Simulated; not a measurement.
Band-structure calculation of ReNCl₄

ReNCl₄ (I4, 6 atoms in the cell), computed with DFT, PBE with spin-orbit coupling, plane waves, PAW.

The structure derives from a Materials Project entry. The geometry comes from this level: r2scan-rvv10. Figures and captions count atoms from 1; the log counts them from 0 in places.

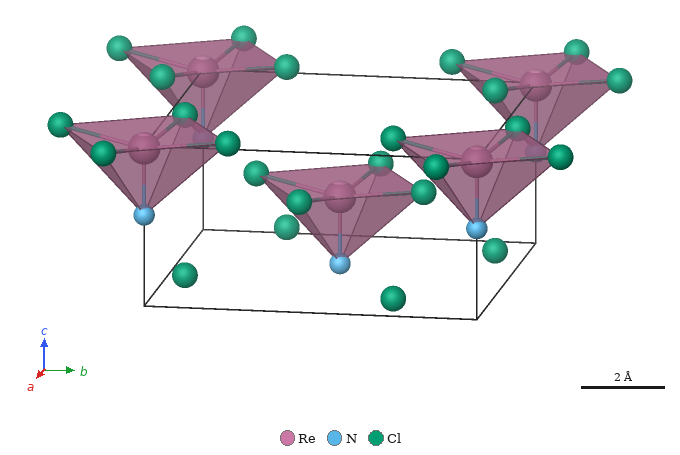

*The structure as given in the input (polyhedral view of the cell 2 times as large as that of the calculation, set on its symmetry axes, seen slightly off an axis; polyhedra are completed across the faces of the cell). An atom can appear more than once, as a periodic image.*

Results in brief:

| quantity | value |
| --- | --- |
| outcome | converged |
| space group (tolerance 0.01 Å) | I4 (79) |
| electrons treated | 48 |
| free energy | −15599.4511 eV |
| Fermi energy | 3.661 eV |
| gap on the k-point mesh | 0.99 eV |
| net moment of the cell | 0.00 μB |
| integrated absolute moment | 0.00 μB |
| pressure | 3.11 GPa |
| largest force (length of the vector) | 0.927 eV/Å |
| hardware | 4 threads of Arm Neoverse V2, 24 GiB of memory available, shared host |
| wall time | 57 s (CPU time 3.8 min) |
| peak memory | 1.5 GiB |

Input file:
```yaml
crystal:
  lattice:
    - [-4.1083884057, 4.1083884057, 2.00138852]
    - [4.1083884057, -4.1083884057, 2.00138852]
    - [4.1083884057, 4.1083884057, -2.00138852]
  atoms:
    - { symbol: Re, position: [0.0150932016, 0.0150932016, 0.0] }
    - { symbol: "N", position: [0.4310924272, 0.4310924272, 0.0] }
    - { symbol: Cl, position: [0.1920592804, 0.8516071674, 0.1892087622] }
    - { symbol: Cl, position: [0.8516071674, 0.6623984052, 0.659547887] }
    - { symbol: Cl, position: [1.0028505182, 0.1920592804, 0.340452113] }
    - { symbol: Cl, position: [0.6623984052, 1.0028505182, 0.8107912378] }
kpoints:
  mp_grid: { grid: [8, 8, 8] }
  band_path:
    path:
      - [0.0, 0.0, 0.0]
      - [-0.5, 0.5, 0.0]
      - [-0.5, 0.5, 0.5]
      - [-0.3093280163, -0.3093280163, 0.3093280163]
      - [-0.6906719837, 0.3093280163, 0.6906719837]
      - [-0.75, 0.25, 0.25]
      - [-0.5, 0.0, 0.5]
      - [0.197917, 0.197917, 0.302083]
      - [0.125, 0.125, -0.125]
    npoints: 1
hamiltonian:
  xc: pbe
scf:
  occupations: { method: fermi_dirac, width: 0.02 }
  n_extra_bands: 10
magnetization:
  noncollinear: true
  spin_orbit: true
output:
  forces: true
  stress: true
  eigenvalues: true
```

Command:
```bash
dft run input.yaml --threads 4 --pin off --max-ram 5529MiB --backend cpu --events-out ev --progress --plain --runs-dir out
```

Log:
```
scf.n_extra_bands = 10 over 48 filled bands (N_el = 48.0): the run solves 58 bands
Engine: dft, aarch64-unknown-linux-gnu
Pseudopotentials: kind: paw_fr
Pseudopotential: Re, paw_fr, valence charge 15, recommended cutoff 420 eV (normal), Re.paw#standard-fr
Pseudopotential: N, paw_fr, valence charge 5, recommended cutoff 420 eV (normal), N.paw#standard-fr
Pseudopotential: Cl, paw_fr, valence charge 7, recommended cutoff 420 eV (normal), Cl.paw#standard-fr
Functional definition: PBE
  parameter kappa = 0.804
  parameter beta = 0.06672455060314922
  exchange = pbe_x(kappa = kappa, mu = beta*pi^2/3)
  correlation = pbe_c(beta = beta)
non-collinear run that drives no moment, with spin-orbit: no starting moment large enough to seed its density (crystal.atoms[].spin), no starting occupations that ask for one, no magnetisation constraint and no magnetic field, so the semilocal B_xc is pinned to zero
Crystal: 6 atoms, lattice volume = 135.125 Å³
Basis set: ecut = 420 eV, 2635 PW (Γ), exchange–correlation on 90×90×90 points (8 copies of the dense FFT grid, shifted against one another)
Bands: 58, of which v1, the nominal top of the filled ones, is band 48 counted from 1 (47 counted from 0)
Symmetry: 4 space group operations + 4 with time reversal
Magnetic group: BNS 79.26 (UNI 686), of the structure as read, at distance tolerance 5.1e-5 Å
k-points: 78 of 512 (time reversal used)
Projection manifold: j_resolved (fully-relativistic pseudo-atomic orbitals)
Non-local potential: Re, projectors of the file, l = 0: 3, l = 1: 4, l = 2: 4, l = 3: 2
Non-local potential: N, projectors of the file, l = 0: 2, l = 1: 4, l = 2: 2
Non-local potential: Cl, projectors of the file, l = 0: 2, l = 1: 4, l = 2: 4
PAW form: soft (Blöchl's): semilocal exchange-correlation on the pseudo side does not see the compensation charge
PAW one-centre angular grid: Re, 590 points (default); XC on 64 Gauss nodes
PAW one-centre angular grid: N, 110 points (default); XC on 64 Gauss nodes
PAW one-centre angular grid: Cl, 110 points (default); XC on 64 Gauss nodes
Initial density: superposition of atomic densities (chi_scale 0.1, normalization cell, long waves kept (reshape's long-wave potential 0.12 eV rms))
Initial wavefunctions: pseudopotential atomic-orbital guess
Functional: x = pbe(κ = 0.804, μ = 0.2195149727645171), c = pbe(β = 0.06672455060314922)
SCF iter   1: F=—  HF=-15604.109289 eV  |F-HF|=—  |Δ(HF+E_count)|=         —  Δρ=9.40e-2  dr2=3.26e1  dr2_m=0.00e0 (ungated)  ethr=3.10e-3  |M|=0.00e0 ∫|m|=0.00e0 μB  |m|>n=0.0e0 m-floor=0.0e0 τ_xc=0.0e0  β_m=0.30  ⟨swp⟩=9.0  Hψ=21880  notcnv=0
preconditioner: auto → Kerker (q_TF=auto, 2.296 Å⁻¹)  [metal: Δε(μ)=0.007 eV  Ē_g=8.003 eV  σ=0.020 eV  W_gap=0.08  n_scr=20 (ndim 8)  ℏωp=20.2 eV  f_vac=0.017  D(μ)=3.08/eV (n_scr^D=16)]
spin=Noncollinear: Kerker preconditioning applied to the charge; magnetization (m_x, m_y, m_z) channels mix plain (no charge-response kernel on spin).
SCF iter   2: F=—  HF=-15600.572142 eV  |F-HF|=—  |Δ(HF+E_count)|=    3.54e0  Δρ=3.97e-2  dr2=5.20e0  dr2_m=0.00e0 (ungated)  ethr=3.10e-3  |M|=0.00e0 ∫|m|=0.00e0 μB  |m|>n=0.0e0 m-floor=0.0e0 τ_xc=0.0e0  β_m=0.37  ⟨swp⟩=3.0  Hψ=9337  notcnv=0  defer=258
preconditioner: auto → Resta (q_TF=auto, 2.296 Å⁻¹)  ε∞=6.7  [insulator: Δε(μ)=0.549 eV  Ē_g=8.475 eV  σ=0.020 eV  W_gap=1.00  n_scr=20 (ndim 8)  ℏωp=20.2 eV  f_vac=0.004  D(μ)=0.00/eV (n_scr^D=0)  ε∞_Penn≈6.7]
spin=Noncollinear: Resta preconditioning applied to the charge; magnetization (m_x, m_y, m_z) channels mix plain (no charge-response kernel on spin).
SCF iter   3: F=—  HF=-15599.720492 eV  |F-HF|=—  |Δ(HF+E_count)|=   8.52e-1  Δρ=2.09e-2  dr2=1.03e0  dr2_m=0.00e0 (ungated)  ethr=3.10e-3  |M|=0.00e0 ∫|m|=0.00e0 μB  |m|>n=0.0e0 m-floor=0.0e0 τ_xc=0.0e0  β_m=0.58  ⟨swp⟩=2.7  Hψ=8241  notcnv=0  defer=244
SCF iter   4: F=—  HF=-15599.456268 eV  |F-HF|=—  |Δ(HF+E_count)|=   2.64e-1  Δρ=6.73e-3  dr2=7.30e-2  dr2_m=0.00e0 (ungated)  ethr=2.14e-3  |M|=0.00e0 ∫|m|=0.00e0 μB  |m|>n=0.0e0 m-floor=0.0e0 τ_xc=0.0e0  β_m=0.78  ⟨swp⟩=2.3  Hψ=7408  notcnv=0  defer=224
SCF iter   5: F=—  HF=-15599.454908 eV  |F-HF|=—  |Δ(HF+E_count)|=   1.36e-3  Δρ=4.73e-3  dr2=4.35e-2  dr2_m=0.00e0 (ungated)  ethr=1.52e-4  |M|=0.00e0 ∫|m|=0.00e0 μB  |m|>n=0.0e0 m-floor=0.0e0 τ_xc=0.0e0  β_m=0.61  ⟨swp⟩=2.0  Hψ=7722  notcnv=0  defer=224
SCF iter   6: F=—  HF=-15599.449757 eV  |F-HF|=—  |Δ(HF+E_count)|=   5.15e-3  Δρ=1.31e-3  dr2=3.00e-3  dr2_m=0.00e0 (ungated)  ethr=9.05e-5  |M|=0.00e0 ∫|m|=0.00e0 μB  |m|>n=0.0e0 m-floor=0.0e0 τ_xc=0.0e0  β_m=0.73  ⟨swp⟩=2.0  Hψ=7352  notcnv=0  defer=224
SCF iter   7: F=—  HF=-15599.451079 eV  |F-HF|=—  |Δ(HF+E_count)|=   1.32e-3  Δρ=3.58e-4  dr2=3.08e-4  dr2_m=0.00e0 (ungated)  ethr=6.25e-6  |M|=0.00e0 ∫|m|=0.00e0 μB  |m|>n=0.0e0 m-floor=0.0e0 τ_xc=0.0e0  β_m=0.86  ⟨swp⟩=2.0  Hψ=7129  notcnv=0  defer=224
SCF iter   8: F=—  HF=-15599.451279 eV  |F-HF|=—  |Δ(HF+E_count)|=   2.00e-4  Δρ=1.18e-4  dr2=3.72e-5  dr2_m=0.00e0 (ungated)  ethr=6.42e-7  |M|=0.00e0 ∫|m|=0.00e0 μB  |m|>n=0.0e0 m-floor=0.0e0 τ_xc=0.0e0  β_m=0.93  ⟨swp⟩=2.1  Hψ=6431  notcnv=0  defer=224
SCF iter   9: F=—  HF=-15599.451092 eV  |F-HF|=—  |Δ(HF+E_count)|=   1.87e-4  Δρ=2.20e-5  dr2=1.01e-6  dr2_m=0.00e0 (ungated)  ethr=7.76e-8  |M|=0.00e0 ∫|m|=0.00e0 μB  |m|>n=0.0e0 m-floor=0.0e0 τ_xc=0.0e0  β_m=0.97  ⟨swp⟩=2.0  Hψ=6593  notcnv=0  defer=224
SCF iter  10: F=-15599.451093 eV  HF=-15599.451093 eV  |F-HF|=5.74e-8  |Δ(HF+E_count)|=   1.18e-6  Δρ=5.09e-6  dr2=4.14e-8  dr2_m=0.00e0 (ungated)  ethr=2.08e-10  |M|=0.00e0 ∫|m|=0.00e0 μB  |m|>n=0.0e0 m-floor=0.0e0 τ_xc=0.0e0  ⟨swp⟩=10.4  Hψ=20667  notcnv=0
SCF 1 converged in 10 iterations: F = -15599.451093 eV  dr2 = 4.14e-8
  greatest PAW one-centre occupation: 1.000 electrons in one spin orbital (limit 2), on the Re atom at site 0 (counted from 0), in its partial waves of l = 0
```

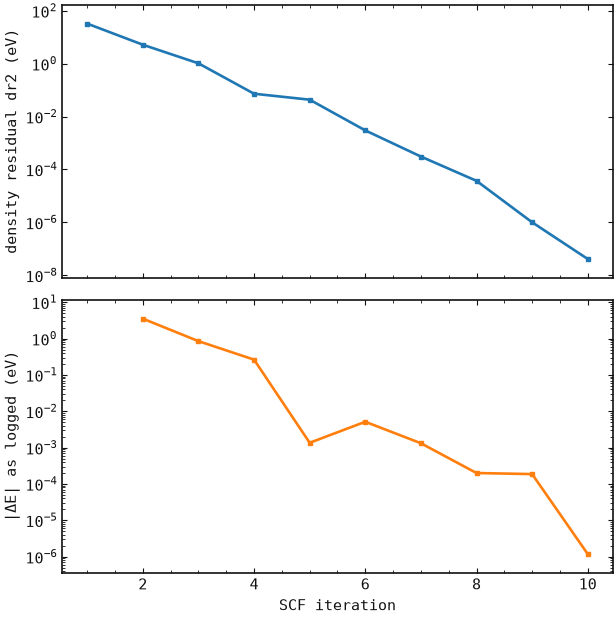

*Convergence of the self-consistent field: density residual dr2 and size of the energy change against the SCF iteration.*

The residual falls at every step.

```
NSCF: frozen V_eff on 9 k-points
SCF converged after 10 iterations
Magnetization: |M| = 0.0000 μB,  M = (+0.0000, +0.0000, +0.0000) μB
Absolute magnetization: 0.0000 μB (∫|m|)
  site 0: m = (+0.0000, +0.0000, +0.0000) μB, |m| = 0.0000 μB  (R = 0.69 Å)
  site 1: m = (+0.0000, +0.0000, +0.0000) μB, |m| = 0.0000 μB  (R = 0.69 Å)
  site 2: m = (+0.0000, +0.0000, +0.0000) μB, |m| = 0.0000 μB  (R = 0.94 Å)
  site 3: m = (+0.0000, +0.0000, +0.0000) μB, |m| = 0.0000 μB  (R = 0.94 Å)
  site 4: m = (+0.0000, +0.0000, +0.0000) μB, |m| = 0.0000 μB  (R = 0.94 Å)
  site 5: m = (+0.0000, +0.0000, +0.0000) μB, |m| = 0.0000 μB  (R = 0.94 Å)
Free energy (F): -15599.451093 eV
Harris-Foulkes:  -15599.451093 eV  (|F-HF|=5.74e-8)
Internal energy: -15599.451093 eV  (E = F + TS)
E sigma→0 (E₀):  -15599.451093 eV
Fermi energy:    3.660709 eV
--- Per-component energies (eV) ---
  E_band       = -470.818562
  E_kinetic    = 1307.045733
  E_local      = -3636.715640  (includes V_loc(G=0)·N_el)
  E_nonlocal   = 201.985077
  E_hartree    = 1332.163349
  E_xc         = -886.809372
  E_vxc        = -861.486497  (∫ρ·V_xc dr)
  E_paw        = -11444.315516  (= ΣΔE_a)
  E_vpaw       = -145.978075  (= ΣTr[D̂ρ^β])
  E_aug_tail   = 0.000385  (compensation charges beyond the density's cutoff)
  E_ewald      = -2472.805109
  E_smearing   = -0.000000  (= −TS)
  E_closure    = -0.000000  (closes the sum)
  Σ components = -15599.451093   (vs F -15599.451093, Δ=0.00e0)
--- Forces (eV/Å), atoms counted from 1 ---
  atom   1  Re     0.00000000     0.00000000    -0.90731501
  atom   2  N      0.00000000     0.00000000     0.92661518
  atom   3  Cl    -0.02507392     0.12196838    -0.00478247
  atom   4  Cl    -0.12196838    -0.02507392    -0.00478247
  atom   5  Cl     0.12196838     0.02507392    -0.00478247
  atom   6  Cl     0.02507392    -0.12196838    -0.00478247
  max |Σ_I F_I| component: 1.70e-4 eV/Å
--- Stress (GPa, compression-positive) ---
        2.682836       0.000000      -0.000000
       -0.000000       2.682836       0.000000
       -0.000000       0.000000       3.952565
  P = ⅓ Tr σ = 3.1061 GPa (31.061 kbar)
--- Band table (eV; the first three rows and the last of 78) ---
  k-point 0: bands = ["-77.2802", "-77.2802", "-47.2514", "-47.2514", "-36.4310", "-36.4310", "-36.2985", "-36.2985", "-11.4590", "-11.4590", "-10.3719", "-10.3719", "-10.2942", "-10.2942", "-10.1777", "-10.1777", "-10.1061", "-10.1061", "-1.5167", "-1.5167", "-1.1725", "-1.1725", "-0.4163", "-0.4163", "-0.0181", "-0.0181", "0.1580", "0.1580", "0.2329", "0.2329", "0.5103", "0.5103", "1.6408", "1.6408", "2.2273", "2.2273", "2.2377", "2.2377", "2.3582", "2.3582", "2.4364", "2.4364", "2.7970", "2.7970", "2.9034", "2.9034", "2.9173", "2.9173", "4.1392", "4.1392", "5.8505", "5.8505", "6.0999", "6.0999", "7.7520", "7.7520", "7.7646", "7.7646"]
  k-point 1: bands = ["-77.2802", "-77.2802", "-47.2514", "-47.2514", "-36.4310", "-36.4310", "-36.2986", "-36.2986", "-11.4362", "-11.4326", "-10.4007", "-10.3961", "-10.3277", "-10.2808", "-10.1996", "-10.1783", "-10.1054", "-10.0789", "-1.4835", "-1.4805", "-1.1324", "-1.1244", "-0.4971", "-0.4745", "-0.0155", "0.0061", "0.1418", "0.1597", "0.2468", "0.2793", "0.5201", "0.5493", "1.5929", "1.6027", "2.1699", "2.1849", "2.2566", "2.2828", "2.3994", "2.4202", "2.4604", "2.4904", "2.6237", "2.6834", "2.8342", "2.8784", "2.9436", "2.9627", "4.1764", "4.2100", "5.8292", "5.8597", "6.0800", "6.1074", "7.7555", "7.7617", "7.7792", "7.7922"]
  k-point 2: bands = ["-77.2802", "-77.2802", "-47.2514", "-47.2514", "-36.4310", "-36.4310", "-36.2986", "-36.2986", "-11.3711", "-11.3646", "-10.4711", "-10.4518", "-10.3807", "-10.3453", "-10.1911", "-10.1593", "-10.0822", "-10.0626", "-1.4132", "-1.4070", "-1.0315", "-1.0201", "-0.5550", "-0.5303", "-0.0397", "-0.0166", "0.0888", "0.1083", "0.2633", "0.3030", "0.6499", "0.6723", "1.5013", "1.5135", "2.1082", "2.1228", "2.2118", "2.2684", "2.3548", "2.4165", "2.5010", "2.5263", "2.5774", "2.6045", "2.8104", "2.8720", "2.8886", "2.9143", "4.2806", "4.3194", "5.8155", "5.8570", "6.0656", "6.1033", "7.7616", "7.7702", "7.8141", "7.8302"]
  k-point 77: bands = ["-77.2802", "-77.2802", "-47.2514", "-47.2514", "-36.4311", "-36.4311", "-36.2986", "-36.2986", "-11.0445", "-11.0445", "-10.5514", "-10.5514", "-10.4952", "-10.4952", "-10.4039", "-10.4039", "-10.0309", "-10.0309", "-1.3951", "-1.3951", "-1.1121", "-1.1121", "0.0040", "0.0040", "0.0421", "0.0421", "0.2803", "0.2803", "0.5892", "0.5892", "0.8897", "0.8897", "1.1377", "1.1377", "1.5622", "1.5622", "1.6643", "1.6643", "2.5172", "2.5172", "2.5276", "2.5276", "2.5561", "2.5561", "2.6567", "2.6567", "3.0363", "3.0363", "4.5563", "4.5563", "5.8839", "5.8839", "6.1267", "6.1267", "7.5077", "7.5077", "7.7596", "7.7596"]
```

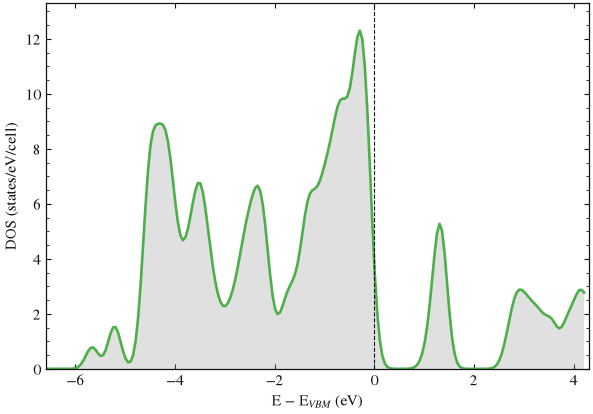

*Density of states (the curve is built from the levels of the k mesh with Gaussians 0.3 eV wide, which also blur the band edges), with energies from the valence-band top.*

There is a gap of 0.99 eV on the k-point mesh. Small ripples come from the finite k-point mesh.

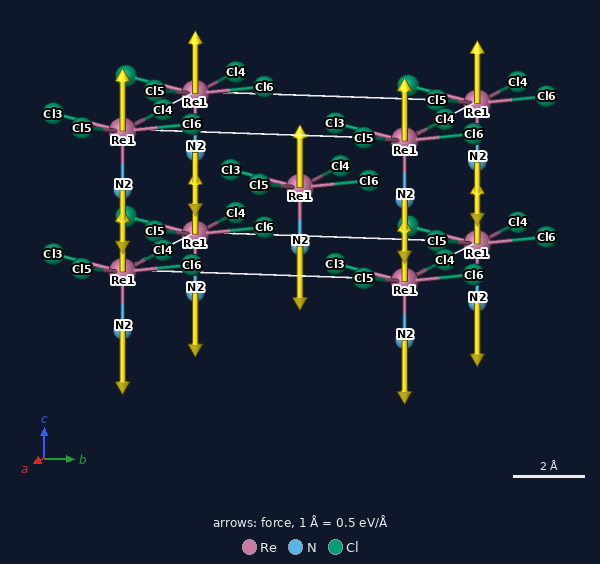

*Forces on the atoms as yellow arrows (ball-and-stick view of the cell 2 times as large as that of the calculation, set on its symmetry axes, seen slightly off an axis; atoms are numbered from 1 in the order of the input).*

The largest act on N2 (0.93 eV/Å); Re1 (0.91 eV/Å). The geometry is not a stationary point of this energy.
